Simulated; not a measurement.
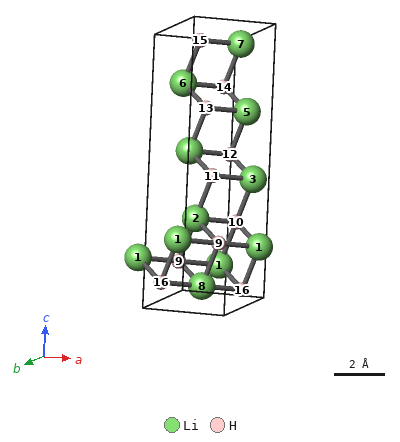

The structure as given in the input (ball-and-stick view of the cell of the calculation, seen at an oblique angle; atoms are numbered from 1 in the order of the input). An atom can appear more than once, as a periodic image.

**Run report: LiH, single-point calculation**

- system: LiH (P-1, 16 atoms in the cell)
- method: DFT, PBEsol, plane waves, PAW, no spin polarisation

The structure derives from an entry of the Crystallography Open Database. Figures and captions count atoms from 1; the log counts them from 0 in places.

Log:
```
Warning: scf.convergence.dr2_threshold = 1e-6 eV is looser than this run's default, which is 1e-7 eV or tighter. The error in the forces grows as the threshold's square root, so leave the key out unless less accurate forces are enough
Warning: output.stress: scf.convergence.dr2_threshold = 1e-6 eV is looser than the 1.6e-9 eV advised for a printed stress (1e-10 eV for each atom of the cell: 16). What an SCF threshold leaves in a stress goes as its square root, and in the free energy as the threshold itself, and one threshold admits the most on a small cell: of the crystals measured, under no hybrid functional and no lock of the moments, on runs that ended without the residual-converged pass, on stresses that held no estimate of that error, the worst erred by over 100 MPa in a component at 1e-7 eV an atom and by under 5 at 1e-10. Set scf.convergence.dr2_threshold to 1.6e-9 eV or tighter. The threshold is an SCF's pass mark: one that does not reach it within its budget of iterations ends unconverged, or closes short of it on a stop that the run arms, and scf.convergence.dr2_threshold's page says what that costs each kind of run
Engine: dft, x86_64-unknown-linux-gnu
Pseudopotentials: kind: paw
Pseudopotential: Li, paw, valence charge 3, recommended cutoff 420 eV (normal), Li.paw
Pseudopotential: H, paw, valence charge 1, recommended cutoff 420 eV (normal), H.paw
Functional definition: PBEsol
  exchange = pbesol_x
  correlation = pbesol_c
Crystal: 16 atoms, lattice volume = 126.008 Å³
Basis set: ecut = 420 eV, 2465 PW (Γ), exchange–correlation on 54×40×160 points (8 copies of the dense FFT grid, shifted against one another)
Bands: 32, of which v1, the nominal top of the filled ones, is band 16 counted from 1 (15 counted from 0)
Symmetry: 2 space group operations
Space group: P-1 (ITA 2), of the structure as read, at distance tolerance 5.0e-5 Å
k-points: 52 of 96
Non-local potential: Li, projectors of the file, l = 0: 3, l = 1: 2, l = 2: 1
Non-local potential: H, projectors of the file, l = 0: 2, l = 1: 1
PAW form: soft (Blöchl's): semilocal exchange-correlation on the pseudo side does not see the compensation charge
PAW one-centre angular grid: Li, 110 points (default); XC on 64 Gauss nodes
PAW one-centre angular grid: H, 110 points (default); XC on 64 Gauss nodes
Initial density: superposition of atomic densities (neutral atoms: chi_scale 0, normalization atom), corrected by the library's trained network
Initial wavefunctions: pseudopotential atomic-orbital guess
Functional: x = pbesol(κ = 0.804, μ = 0.12345679012345678), c = pbesol(β = 0.046)
SCF iter   1: F=—  HF=-1753.777213 eV  |F-HF|=—  |Δ(HF+E_count)|=         —  Δρ=7.23e-3  dr2=5.67e-2  ethr=1.77e-3  ⟨swp⟩=6.0  Hψ=8310  notcnv=0  defer=201
preconditioner: auto → none  [insulator: Δε(μ)=1.170 eV  Ē_g=10.312 eV  σ=0.050 eV  W_gap=1.00  n_scr=16 (ndim 8)  ℏωp=13.2 eV  f_vac=0.000  D(μ)=0.00/eV (n_scr^D=0)  ε∞_Penn≈2.6]
SCF iter   2: F=—  HF=-1753.760585 eV  |F-HF|=—  |Δ(HF+E_count)|=   1.66e-2  Δρ=2.93e-3  dr2=1.72e-2  ethr=1.77e-4  ⟨swp⟩=1.9  Hψ=2257  notcnv=0  defer=478
SCF iter   3: F=—  HF=-1753.758295 eV  |F-HF|=—  |Δ(HF+E_count)|=   2.29e-3  Δρ=1.19e-3  dr2=1.06e-2  ethr=5.38e-5  ⟨swp⟩=2.0  Hψ=1783  notcnv=0  defer=121
automatic band count: iteration 3 solves 25 bands in place of 32: the levels show a gap, and the empty bands left out lie too high to hold charge; the band table lists the bands solved (type scf.n_extra_bands for more)
SCF iter   4: F=—  HF=-1753.755595 eV  |F-HF|=—  |Δ(HF+E_count)|=   2.70e-3  Δρ=1.93e-4  dr2=4.24e-5  ethr=3.32e-5  ⟨swp⟩=1.2  Hψ=1701  notcnv=0  defer=141
SCF iter   5: F=—  HF=-1753.755604 eV  |F-HF|=—  |Δ(HF+E_count)|=   9.69e-6  Δρ=4.55e-5  dr2=4.24e-6  ethr=1.33e-7  ⟨swp⟩=2.0  Hψ=1617  notcnv=0  defer=140
SCF iter   6: F=-1753.755603 eV  HF=-1753.755604 eV  |F-HF|=6.76e-8  |Δ(HF+E_count)|=   9.39e-7  Δρ=1.16e-5  dr2=2.06e-7  ethr=3.12e-9  ⟨swp⟩=7.5  Hψ=4894  notcnv=0
automatic band count: iteration 6 solves 24 bands in place of 25: the levels show a gap, and the empty bands left out lie too high to hold charge; the band table lists the bands solved (type scf.n_extra_bands for more)
SCF 1 converged in 6 iterations: F = -1753.755603 eV  dr2 = 2.06e-7
  greatest PAW one-centre occupation: 1.000 electrons in one spin orbital (limit 2), on the Li atom at site 7 (counted from 0), in its partial waves of l = 0
```

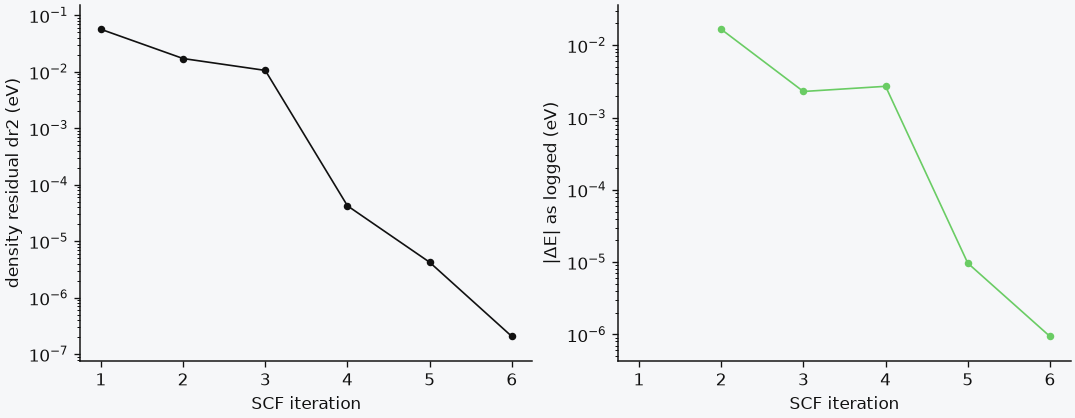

Convergence of the self-consistent field: density residual dr2 and size of the energy change against the SCF iteration. The residual falls at every step.

```
SCF converged after 6 iterations
Free energy (F): -1753.755603 eV
Harris-Foulkes:  -1753.755604 eV  (|F-HF|=6.76e-8)
Internal energy: -1753.755603 eV  (E = F + TS)
E sigma→0 (E₀):  -1753.755603 eV
Fermi energy:    2.336159 eV
--- Per-component energies (eV) ---
  E_band       = -710.036021
  E_kinetic    = 287.004336
  E_local      = -996.975803  (includes V_loc(G=0)·N_el)
  E_nonlocal   = -253.642861
  E_hartree    = 279.217391
  E_xc         = -158.675235
  E_vxc        = -206.420161  (∫ρ·V_xc dr)
  E_paw        = -160.616827  (= ΣΔE_a)
  E_vpaw       = -98.425751  (= ΣTr[D̂ρ^β])
  E_aug_tail   = -0.008680  (compensation charges beyond the density's cutoff)
  E_ewald      = -750.057925
  E_smearing   = -0.000000  (= −TS)
  E_closure    = 0.000000  (closes the sum)
  Σ components = -1753.755603   (vs F -1753.755603, Δ=0.00e0)
--- Forces (eV/Å), atoms counted from 1 ---
  atom   1  Li    -0.06976212    -0.16793833    -0.12427082
  atom   2  Li    -0.01041515     0.02127071     0.04205976
  atom   3  Li    -0.00242872    -0.01257831    -0.00774437
  atom   4  Li     0.00242872     0.01257831     0.00774437
  atom   5  Li     0.01041515    -0.02127071    -0.04205976
  atom   6  Li     0.06976212     0.16793833     0.12427082
  atom   7  Li     1.67819027    -2.09245098    -1.09562872
  atom   8  Li    -1.67819027     2.09245098     1.09562872
  atom   9  H     -0.11783189    -0.11980601    -0.24768963
  atom  10  H     -0.02079129     0.05738152     0.01871063
  atom  11  H     -0.00400360    -0.00826897    -0.02185535
  atom  12  H      0.00400360     0.00826897     0.02185535
  atom  13  H      0.02079129    -0.05738152    -0.01871063
  atom  14  H      0.11783189     0.11980601     0.24768963
  atom  15  H      1.13954832    -0.70179642    -0.17301219
  atom  16  H     -1.13954832     0.70179642     0.17301219
  max |Σ_I F_I| component: 2.78e-17 eV/Å
--- Stress (GPa, compression-positive) ---
       -0.913342      -5.485017      -3.744730
       -5.485017       5.176014       0.741106
       -3.744730       0.741104      -0.042785
  P = ⅓ Tr σ = 1.4066 GPa (14.066 kbar)
--- Band table (eV; the first three rows and the last of 52) ---
  k-point 0: bands = ["-44.1370", "-43.6175", "-42.7724", "-42.7657", "-42.7066", "-42.6783", "-42.4775", "-42.4774", "-4.7273", "-4.0009", "-3.9509", "-1.9660", "-1.7914", "0.2588", "0.6391", "1.6226", "3.8708", "4.5147", "5.2190", "6.7688", "7.2387", "8.5019", "8.5632", "9.8527"]
  k-point 1: bands = ["-44.1370", "-43.6175", "-42.7724", "-42.7657", "-42.7066", "-42.6783", "-42.4775", "-42.4774", "-4.5710", "-4.5033", "-3.0979", "-3.0388", "-0.7617", "-0.3979", "0.8036", "1.6390", "3.8984", "4.4220", "5.4499", "6.1329", "8.2213", "8.2529", "9.1398", "9.4612"]
  k-point 2: bands = ["-44.1331", "-43.6165", "-42.7686", "-42.7627", "-42.7038", "-42.6774", "-42.4751", "-42.4750", "-4.5348", "-3.8303", "-3.7068", "-1.7712", "-1.5162", "0.3596", "0.6878", "1.6529", "4.1504", "4.7731", "5.3044", "6.9126", "6.9935", "7.6274", "7.8335", "9.3614"]
  k-point 51: bands = ["-44.1092", "-43.6110", "-42.7449", "-42.7449", "-42.6797", "-42.6797", "-42.4607", "-42.4607", "-1.9027", "-1.6503", "-1.6004", "-1.0433", "-0.7169", "0.0655", "0.0835", "1.4084", "4.4731", "5.6529", "5.6588", "5.6931", "5.7930", "5.8446", "5.9338", "5.9514"]
```

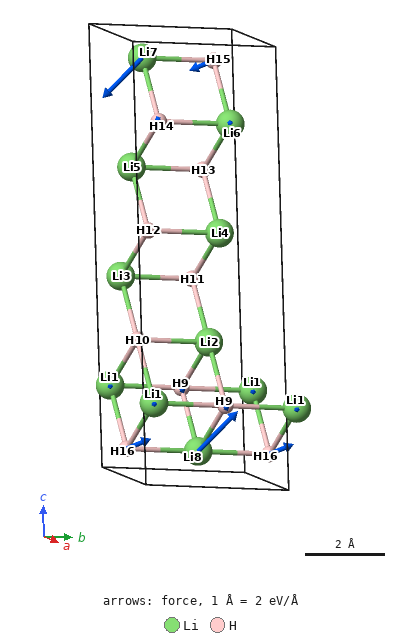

Forces on the atoms as blue arrows (ball-and-stick view of the cell of the calculation, set on other vectors, seen slightly off an axis; atoms are numbered from 1 in the order of the input); the smallest are left out. The largest act on Li7, Li8 (2.90 eV/Å); H15, H16 (1.35 eV/Å). The geometry is not a stationary point of this energy.

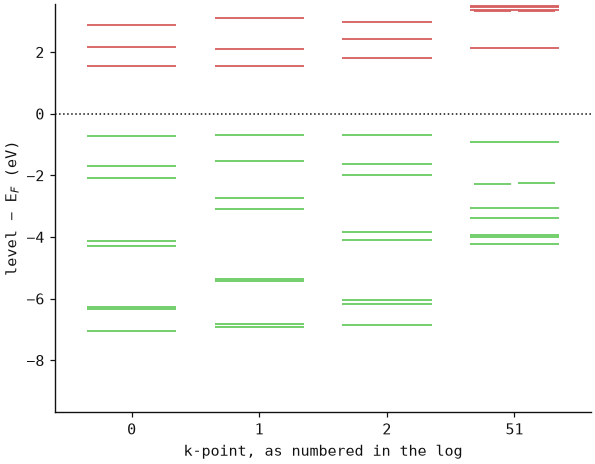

Kohn–Sham levels near the Fermi level (dotted) at the few k-points that the log prints; levels within 0.02 eV of each other stand side by side. Among these points the highest filled and lowest empty levels are 2.22 eV apart; the gap on the full mesh, 1.27 eV, has an edge at a point that isn't printed.

This output came from the following input.

Input:
```yaml
crystal:
  lattice:
    - [3.9791438971, 0.0, 0.0]
    - [0.0, 1.9895719486, -1.9895719486]
    - [1.1937431691, 7.3614162096, 8.5551593788]
  atoms:
    - { symbol: Li, position: [-0.05625, 0.05625, 0.1875] }
    - { symbol: Li, position: [0.40625, 0.59375, 0.3125] }
    - { symbol: Li, position: [-0.13125, 0.13125, 0.4375] }
    - { symbol: Li, position: [0.33125, 0.66875, 0.5625] }
    - { symbol: Li, position: [-0.20625, 0.20625, 0.6875] }
    - { symbol: Li, position: [0.25625, 0.74375, 0.8125] }
    - { symbol: Li, position: [-0.28125, 0.28125, 0.9375] }
    - { symbol: Li, position: [0.48125, 0.51875, 0.0625] }
    - { symbol: H, position: [0.44375, 0.05625, 0.1875] }
    - { symbol: H, position: [-0.09375, 0.59375, 0.3125] }
    - { symbol: H, position: [0.36875, 0.13125, 0.4375] }
    - { symbol: H, position: [-0.16875, 0.66875, 0.5625] }
    - { symbol: H, position: [0.29375, 0.20625, 0.6875] }
    - { symbol: H, position: [-0.24375, 0.74375, 0.8125] }
    - { symbol: H, position: [0.21875, 0.28125, 0.9375] }
    - { symbol: H, position: [-0.01875, 0.51875, 0.0625] }
basis:
  ecutwfc: 420
kpoints:
  mp_grid: { grid: [6, 8, 2] }
hamiltonian:
  xc: pbesol
scf:
  occupations: { method: gaussian, width: 0.05 }
  convergence: { dr2_threshold: 1.0e-06 }
  lower_state_search: "off"
output:
  forces: true
  eigenvalues: true
  stress: true
```

Run as:
```bash
dft run input.yaml --threads 2 --pin off --max-ram 5120MiB --backend cpu --events-out ev --progress --plain --runs-dir out
```

Results in brief:

```csv
quantity,value
outcome,converged
space group (tolerance 0.01 Å),P-1 (2)
electrons treated,32
free energy,−1753.7556 eV
Fermi energy,2.336 eV
gap on the k-point mesh,1.27 eV
pressure,1.41 GPa
largest force (length of the vector),2.897 eV/Å
hardware,"2 threads of Intel Xeon @ 2.60GHz (Ice Lake), 24 GiB of memory available, shared host"
wall time,4.1 s (CPU time 7.9 s)
peak memory,0.48 GiB
```

Notes:

Settings chosen away from the usual ones: scf.convergence.dr2_threshold set to 1e-06; scf.lower_state_search set to off. Warnings of the run: the SCF threshold is loose for the printed forces; the SCF threshold is looser than advised for the printed stress.
